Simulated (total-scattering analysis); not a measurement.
# Ripples in G(r) from a short Q range: glassy 29SiO₂–37B₂O₃–34CaO (mol %)

600 atoms of glassy 29SiO₂–37B₂O₃–34CaO (mol %) at 300 K were simulated by classical molecular dynamics, Buckingham and Coulomb pair potential of Guillot and Sator (Geochim. Cosmochim. Acta 71, 1249 (2007)) with the boron terms of Wang et al. (J. Non-Cryst. Solids 498, 294 (2018)). The density is 2.82 g/cm³. All curves are averages over 8.4 ps. How it was made: 600 atoms placed at random at 2.36 g/cm³, melted at 3300 K for 8 ps, cooled at 150 K/ps. So fast a quench leaves no time for crystals.

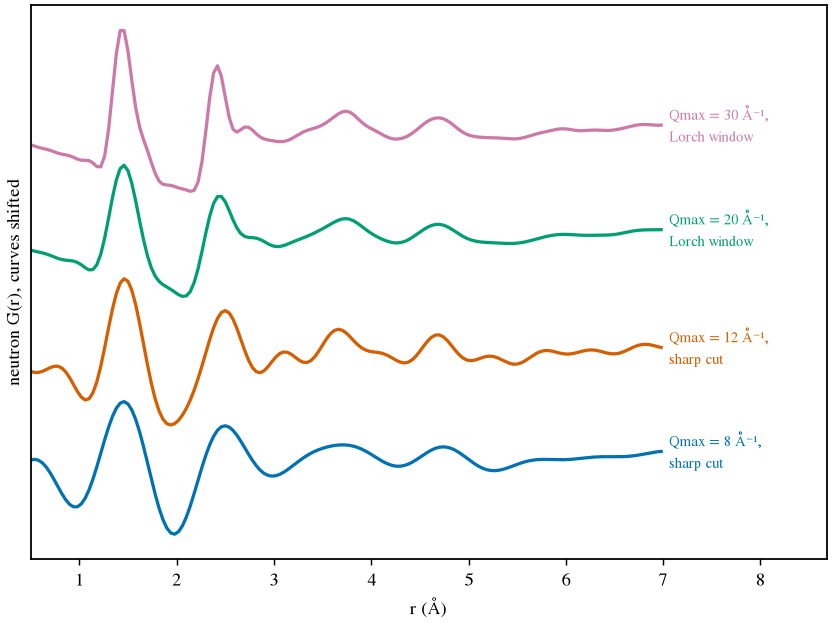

G(r) is the sine transform of Q(S(Q) − 1), and S(Q) is only known up to some Qmax. With a sharp cut and a larger Qmax narrow peaks get sharper: the one at 1.46 Å rises from 2.3 Å⁻² at 8 Å⁻¹ to 3.0 Å⁻² at 12 Å⁻¹.

Cost of the run (LAMMPS, dynamics of 68122 steps in all, Ca61Si51B130O358, 600 atoms): 3.6 min of wall time on 1 thread of Arm Neoverse V1, shared host.
